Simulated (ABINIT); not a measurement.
**Completion of the band sum in GW: BP (F-43m)**

Aim: few bands, with and without a completion of the sum over empty states, for BP (F-43m).

Main program and level: ABINIT 10.8.3; PBE and many-body steps on it, plane waves.

## 1. Starting point

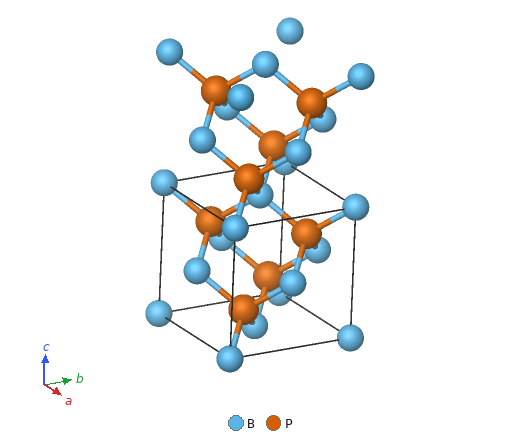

The cell as given, slightly off an axis (boron blue, phosphorus orange). 1×1×2 cells are drawn. This picture shows the conventional cell, with its axes. Bonds to atoms that aren't drawn are left out. Some periodic images of atoms are drawn too.

The cell and positions come from the Crystallography Open Database and are kept as given unless a step says otherwise.

## 2. Empty states on the mesh, 6×6×6 mesh, 209 bands

This step: ABINIT 10.8.3; DFT, PBE, plane waves, norm-conserving pseudopotentials.

The sums over transitions need many empty states on a uniform mesh; this step solves for them.

The input, run.abi:

```
acell 3*1.0 Angstrom
rprim 
  0.000000000000 2.269000000000 2.269000000000
  2.269000000000 0.000000000000 2.269000000000
  2.269000000000 2.269000000000 0.000000000000
ntypat 2
znucl 5 15
natom 2
typat 1 2
xred 
  0.000000000000 0.000000000000 0.000000000000
  0.250000000000 0.250000000000 0.250000000000
pp_dirpath "pseudos"
pseudos "B.upf, P.upf"
ecut 34
ngkpt 6 6 6
nshiftk 1
shiftk 0 0 0
kptopt 1
chksymbreak 0
irdden 1
istwfk *1
nband 209
prtvol 0
optdriver 6
gwr_task "HDIAGO"
paral_kgb 0
occopt 1
indata_prefix "in"
outdata_prefix "out"
tmpdata_prefix "tmp"
```

On the command line:

```console
$ OMP_NUM_THREADS=1 mpirun -n 4 abinit run.abi > log
```

What it wrote:

```text
.Version 10.8.3 of ABINIT. v10.8.2 released Aug 2026.

 Symmetries : space group F-4 3 m (#216); Bravais cF (face-center cubic)
[... echo of the input left out ...]
== DATASET  1 ==================================================================
-   mpi_nproc: 4, omp_nthreads: 1 (-1 if OMP is not activated)

--- !DatasetInfo
iteration_state: {dtset: 1, }
dimensions: {natom: 2, nkpt: 16, mband: 209, nsppol: 1, nspinor: 1, nspden: 1, mpw: 1524, }
cutoff_energies: {ecut:  34.0, pawecutdg:  -1.0, }
[...]
Indirect band gap semiconductor
 Fundamental gap:     1.347 (eV)
   VBM:     7.266 (eV) at k: [ 0.0000E+00,  0.0000E+00,  0.0000E+00]
   CBM:     8.613 (eV) at k: [ 5.0000E-01,  5.0000E-01,  0.0000E+00]
 Direct gap:         3.407 (eV) at k: [ 0.0000E+00,  0.0000E+00,  0.0000E+00]

== END DATASET(S) ==============================================================
================================================================================

 -outvars: echo values of variables after computation  --------
           etotal      0.0000000000E+00
            nband         209
             nkpt          16
          spgroup         216
 [... the other variables as echoed above ...]

 Calculation completed.
```

Wall time 9.2 s (4 MPI ranks of Intel Xeon Platinum 8488C (Sapphire Rapids), shared host); peak memory 0.79 GiB; 36 s of CPU time.

Numbers from this step:

| Item | Value |
| --- | --- |
| gap | 1.347 eV |
| k of the valence top | 0, 0, 0 |
| k of the conduction bottom | 0.5, 0.5, 0 |
| least direct gap | 3.407 eV |
| k points computed | 16 |
| lowest point of the top converged band, above the valence top | 219.8515 eV |

On this mesh the gap is 1.347 eV.

The density comes from a self-consistent run that is not shown.

## 3. Screening, 6×6×6 mesh, 201 bands, screening to 304.8 eV

The RPA dielectric matrix is built and inverted for each q.

This step: RPA screening on PBE, plane waves, norm-conserving pseudopotentials.

Changes to run.abi since step 2:

```diff
@@ -20,10 +20,11 @@
 chksymbreak 0
-irdden 1
 istwfk *1
-nband 209
-prtvol 0
-optdriver 6
-gwr_task "HDIAGO"
-paral_kgb 0
 occopt 1
+irdwfk 1
+optdriver 3
+nband 201
+ecuteps 11.2
+inclvkb 2
+awtr 1
+symchi 1
 indata_prefix "in"
```

What it wrote:

```text
.Version 10.8.3 of ABINIT. v10.8.2 released Aug 2026.

 Symmetries : space group F-4 3 m (#216); Bravais cF (face-center cubic)
[... echo of the input left out ...]
== DATASET  1 ==================================================================
-   mpi_nproc: 4, omp_nthreads: 1 (-1 if OMP is not activated)

--- !DatasetInfo
iteration_state: {dtset: 1, }
dimensions: {natom: 2, nkpt: 16, mband: 201, nsppol: 1, nspinor: 1, nspden: 1, mpw: 1524, }
cutoff_energies: {ecut:  34.0, pawecutdg:  -1.0, }
electrons: {nelect:   8.00000000E+00, charge:   0.00000000E+00, occopt:   1.00000000E+00, tsmear:   1.00000000E-02, }

 SCREENING: Calculation of the susceptibility and dielectric matrices

 Based on a program developped by R.W. Godby, V. Olevano, G. Onida, and L. Reining.
 Incorporated in ABINIT by V. Olevano, G.-M. Rignanese, and M. Torrent.
.Using double precision arithmetic ; gwpc =  8

[... cell and pseudopotentials left out ...]
--------------------------------------------------------------------------------

 ==== K-mesh for the wavefunctions ====
 Number of points in the irreducible wedge :    16
[... list of points left out ...]
 Together with 24 symmetry operations and time-reversal symmetry
 yields   216 points in the full Brillouin Zone.

 ==== Q-mesh for the screening function ====
 Number of points in the irreducible wedge :    16
[... list of points left out ...]
 Together with 24 symmetry operations and time-reversal symmetry
 yields   216 points in the full Brillouin Zone.

 setmesh: FFT mesh size selected  =    25x   25x   25
          total number of points  =        15625

 vcoul_init : cutoff-mode = AUXILIARY_FUNCTION
 q-points for optical limit:   1
     1)      0.000010    0.000020    0.000030

- screening: taking advantage of time-reversal symmetry
- Maximum band index for partially occupied states nbvw = 4
- Remaining bands to be divided among processors   nbcw = 197
- Number of bands treated by each node ~49

 Number of electrons calculated from density =    8.0000; Expected =    8.0000
 average of density, n =  0.050741
 r_s =    1.6757
 omega_plasma =   21.7288 [eV]

 calculating chi0 at frequencies [eV] :
  1    0.000000E+00    0.000000E+00
  2    0.000000E+00    2.172879E+01

--------------------------------------------------------------------------------
  q-point number  1        q = ( 0.000000, 0.000000, 0.000000) [r.l.u.]
--------------------------------------------------------------------------------
[... chi0 elements left out ...]
 For q-point:  0.000010 0.000020 0.000030
  dielectric constant =   9.7363
  dielectric constant without local fields =  10.6503

  Average fulfillment of the sum rule on Im[epsilon] for q-point    1 :     95.28  [%]
[... wings left out ...]
  q-point number  2        q = ( 0.166667, 0.000000, 0.000000) [r.l.u.]
--------------------------------------------------------------------------------
[... chi0 elements left out ...]
  Average fulfillment of the sum rule on Im[epsilon] for q-point    2 :     96.06  [%]

 [... 14 further q-points ...]
```

Wall time 80 s (4 MPI ranks); peak memory 1.4 GiB.

Numbers from this step:

```
ε∞ with local fields, on this mesh, along the program's q direction : 9.736
the same without local fields                                       : 10.65
plasma frequency                                                    : 21.73 eV
plane waves in the screening matrix                                 : 283
```

Local fields lower ε∞ by 9 %.

## 4. 201 bands

The self-energy is evaluated for the states that the input lists, and the levels follow from it, in one-shot runs by the linearised quasiparticle equation.

This step: G0W0 on PBE, plane waves, norm-conserving pseudopotentials.

Changes to run.abi since step 3:

```diff
@@ -23,8 +23,17 @@
 irdwfk 1
-optdriver 3
+optdriver 4
 nband 201
+gwcalctyp 0
+ecutsigx 34
+symsigma 1
+nkptgw 2
+kptgw 
+  0.0000000000 0.0000000000 0.0000000000
+  0.5000000000 0.5000000000 0.0000000000
+bdgw 
+  2 7
+  3 6
 ecuteps 11.2
-inclvkb 2
-awtr 1
-symchi 1
+irdscr 1
+ppmodel 1
 indata_prefix "in"
```

What it wrote:

```text
.Version 10.8.3 of ABINIT. v10.8.2 released Aug 2026.

 Symmetries : space group F-4 3 m (#216); Bravais cF (face-center cubic)
[... echo of the input left out ...]
== DATASET  1 ==================================================================
-   mpi_nproc: 4, omp_nthreads: 1 (-1 if OMP is not activated)

--- !DatasetInfo
iteration_state: {dtset: 1, }
dimensions: {natom: 2, nkpt: 16, mband: 201, nsppol: 1, nspinor: 1, nspden: 1, mpw: 1524, }
cutoff_energies: {ecut:  34.0, pawecutdg:  -1.0, }
electrons: {nelect:   8.00000000E+00, charge:   0.00000000E+00, occopt:   1.00000000E+00, tsmear:   1.00000000E-02, }

 SIGMA: Calculation of the GW corrections

 Based on a program developped by R.W. Godby, V. Olevano, G. Onida, and L. Reining.
 Incorporated in ABINIT by V. Olevano, G.-M. Rignanese, and M. Torrent.
.Using double precision arithmetic ; gwpc =  8

[... cell and pseudopotentials left out ...]
--------------------------------------------------------------------------------

 ==== K-mesh for the wavefunctions ====
 Number of points in the irreducible wedge :    16
[... list of points left out ...]
 Together with 24 symmetry operations and time-reversal symmetry
 yields   216 points in the full Brillouin Zone.

 ==== Q-mesh for screening function ====
 Number of points in the irreducible wedge :    16
[... list of points left out ...]
 Together with 24 symmetry operations and time-reversal symmetry
 yields   216 points in the full Brillouin Zone.

 vcoul_init : cutoff-mode = AUXILIARY_FUNCTION
 q-points for optical limit:   1
     1)      0.000010    0.000020    0.000030
 setmesh: FFT mesh size selected  =    32x   32x   32
          total number of points  =        32768

 Number of electrons calculated from density =    8.0000; Expected =    8.0000
 average of density, n =  0.050741
 r_s =    1.6757
 omega_plasma =   21.7288 [eV]

 === KS Band Gaps ===
  >>>> For spin  1
   Minimum direct gap =   3.4068 [eV], located at k-point      :   0.0000  0.0000  0.0000
   Fundamental gap    =   1.3473 [eV], Top of valence bands at :   0.0000  0.0000  0.0000
                                       Bottom of conduction at :   0.5000  0.5000  0.0000
 SIGMA fundamental parameters:
 PLASMON POLE MODEL  1
 number of plane-waves for SigmaX                 1459
 number of plane-waves for SigmaC and W            283
 number of plane-waves for wavefunctions          1459
 number of bands                                   201
 number of independent spin polarizations            1
 number of spinorial components                      1
 number of k-points in IBZ                          16
 number of q-points in IBZ                          16
 number of symmetry operations                      24
 number of k-points in BZ                          216
 number of q-points in BZ                          216
 number of frequencies for dSigma/dE                 9
 frequency step for dSigma/dE [eV]                0.25
 number of omega for Sigma on real axis              0
 max omega for Sigma on real axis  [eV]           0.00
 zcut for avoiding poles [eV]                     0.10

 EPSILON^-1 parameters (SCR file):
 dimension of the eps^-1 matrix on file            283
 dimension of the eps^-1 matrix used               283
 number of plane-waves for wavefunctions          1459
 number of bands                                   201
 number of q-points in IBZ                          16
 number of frequencies                               2
 number of real frequencies                          1
 number of imag frequencies                          1

 matrix elements of self-energy operator (all in [eV])

 Perturbative Calculation

--- !SelfEnergy_ee
iteration_state: {dtset: 1, }
kpoint     : [   0.000,    0.000,    0.000, ]
spin       : 1
KS_gap     :    3.407
QP_gap     :    4.288
Delta_QP_KS:    0.881
data: !SigmaeeData |
     Band     E0 <VxcDFT>   SigX SigC(E0)      Z dSigC/dE  Sig(E)    E-E0       E
        2   7.266 -13.300 -15.048   0.870   0.791  -0.264 -13.995  -0.695   6.571
        3   7.266 -13.300 -15.048   0.870   0.791  -0.264 -13.995  -0.695   6.571
        4   7.266 -13.300 -15.048   0.870   0.791  -0.264 -13.995  -0.695   6.571
        5  10.672 -12.025  -7.238  -4.553   0.793  -0.261 -11.839   0.186  10.859
        6  10.672 -12.025  -7.238  -4.553   0.793  -0.261 -11.839   0.186  10.859
        7  10.672 -12.025  -7.238  -4.553   0.793  -0.261 -11.839   0.186  10.859

--- !SelfEnergy_ee
iteration_state: {dtset: 1, }
kpoint     : [   0.500,    0.500,    0.000, ]
spin       : 1
KS_gap     :    5.461
QP_gap     :    6.361
Delta_QP_KS:    0.900
data: !SigmaeeData |
     Band     E0 <VxcDFT>   SigX SigC(E0)      Z dSigC/dE  Sig(E)    E-E0       E
        3   3.152 -12.497 -15.992   2.379   0.772  -0.295 -13.359  -0.862   2.290
        4   3.152 -12.497 -15.992   2.379   0.772  -0.295 -13.359  -0.862   2.290
        5   8.613 -10.826  -6.523  -4.256   0.804  -0.243 -10.788   0.038   8.651
        6   8.933 -10.680  -6.271  -4.296   0.809  -0.236 -10.589   0.091   9.024

== END DATASET(S) ==============================================================
================================================================================

 -outvars: echo values of variables after computation  --------
           etotal      0.0000000000E+00
            nband         201
             nkpt          16
          spgroup         216
 [... the other variables as echoed above ...]

 Calculation completed.
```

Elapsed: 35 s, on 4 MPI ranks; peak memory 1.5 GiB.

This step gave:

| Property | Result |
| --- | --- |
| G0W0 gap on the points computed | 2.08 eV |
| starting gap on the mesh | 1.347 eV |
| k of the valence top | 0, 0, 0 |
| k of the conduction bottom | 0.5, 0.5, 0 |
| Z at the valence top | 0.791 |
| Z at the conduction bottom | 0.804 |
| least direct G0W0 gap on the computed points | 4.288 eV |

The gap on the mesh goes from 1.35 eV to 2.08 eV, a correction of +0.73 eV.

## 5. Screening, 6×6×6 mesh, 21 bands, screening to 304.8 eV

This step: RPA screening on PBE, plane waves, norm-conserving pseudopotentials.

Changes to run.abi since step 4:

```diff
@@ -23,17 +23,8 @@
 irdwfk 1
-optdriver 4
-nband 201
-gwcalctyp 0
-ecutsigx 34
-symsigma 1
-nkptgw 2
-kptgw 
-  0.0000000000 0.0000000000 0.0000000000
-  0.5000000000 0.5000000000 0.0000000000
-bdgw 
-  2 7
-  3 6
+optdriver 3
+nband 21
 ecuteps 11.2
-irdscr 1
-ppmodel 1
+inclvkb 2
+awtr 1
+symchi 1
 indata_prefix "in"
```

What it wrote:

```text
.Version 10.8.3 of ABINIT. v10.8.2 released Aug 2026.

 Symmetries : space group F-4 3 m (#216); Bravais cF (face-center cubic)
[... echo of the input left out ...]
== DATASET  1 ==================================================================
-   mpi_nproc: 4, omp_nthreads: 1 (-1 if OMP is not activated)

--- !DatasetInfo
iteration_state: {dtset: 1, }
dimensions: {natom: 2, nkpt: 16, mband: 21, nsppol: 1, nspinor: 1, nspden: 1, mpw: 1524, }
cutoff_energies: {ecut:  34.0, pawecutdg:  -1.0, }
electrons: {nelect:   8.00000000E+00, charge:   0.00000000E+00, occopt:   1.00000000E+00, tsmear:   1.00000000E-02, }

 SCREENING: Calculation of the susceptibility and dielectric matrices

 Based on a program developped by R.W. Godby, V. Olevano, G. Onida, and L. Reining.
 Incorporated in ABINIT by V. Olevano, G.-M. Rignanese, and M. Torrent.
.Using double precision arithmetic ; gwpc =  8

[... cell and pseudopotentials left out ...]
--------------------------------------------------------------------------------

 ==== K-mesh for the wavefunctions ====
 Number of points in the irreducible wedge :    16
[... list of points left out ...]
 Together with 24 symmetry operations and time-reversal symmetry
 yields   216 points in the full Brillouin Zone.

 ==== Q-mesh for the screening function ====
 Number of points in the irreducible wedge :    16
[... list of points left out ...]
 Together with 24 symmetry operations and time-reversal symmetry
 yields   216 points in the full Brillouin Zone.

 setmesh: FFT mesh size selected  =    25x   25x   25
          total number of points  =        15625

 vcoul_init : cutoff-mode = AUXILIARY_FUNCTION
 q-points for optical limit:   1
     1)      0.000010    0.000020    0.000030

- screening: taking advantage of time-reversal symmetry
- Maximum band index for partially occupied states nbvw = 4
- Remaining bands to be divided among processors   nbcw = 17
- Number of bands treated by each node ~4

 Number of electrons calculated from density =    8.0000; Expected =    8.0000
 average of density, n =  0.050741
 r_s =    1.6757
 omega_plasma =   21.7288 [eV]

 calculating chi0 at frequencies [eV] :
  1    0.000000E+00    0.000000E+00
  2    0.000000E+00    2.172879E+01

--------------------------------------------------------------------------------
  q-point number  1        q = ( 0.000000, 0.000000, 0.000000) [r.l.u.]
--------------------------------------------------------------------------------
[... chi0 elements left out ...]
 For q-point:  0.000010 0.000020 0.000030
  dielectric constant =   9.6909
  dielectric constant without local fields =  10.6423

  Average fulfillment of the sum rule on Im[epsilon] for q-point    1 :     45.66  [%]
[... wings left out ...]
  q-point number  2        q = ( 0.166667, 0.000000, 0.000000) [r.l.u.]
--------------------------------------------------------------------------------
[... chi0 elements left out ...]
  Average fulfillment of the sum rule on Im[epsilon] for q-point    2 :     82.51  [%]

 [... 14 further q-points ...]
```

Elapsed: 10 s, on 4 MPI ranks; peak memory 0.49 GiB; 39 s of CPU time.

This step gave:

* ε∞ with local fields, on this mesh, along the program's q direction: 9.691
* the same without local fields: 10.64
* plasma frequency: 21.73 eV
* plane waves in the screening matrix: 283

[end of part 1 of 2]

[Paths, hosts, dates, memory and timing lines, banners, echoed tables and standing remarks are left out of the program output.]

[Logs are printed without paths, hosts, clocks, repeated set-up lines and the standing remarks that a program may print on its own settings, such as how far it seeks lower states.]

[Runs of the session that timed out or met a known fault of the program may be left out.]

[Hosts, paths, dates, database ids (printed as entryN), source tags and the programs' standing remarks are cut or masked in the printed files.]

[G0W0 gaps are taken among the corrected bands and points alone; a level outside them can change the order at an edge.]

[Where the unnamed code stands beside ABINIT at settings called matched, ABINIT's density can come from a denser mesh and the files from another edition; pairs whose starting gaps differed by over 0.03 eV were left out, so agreement reads better than it is.]
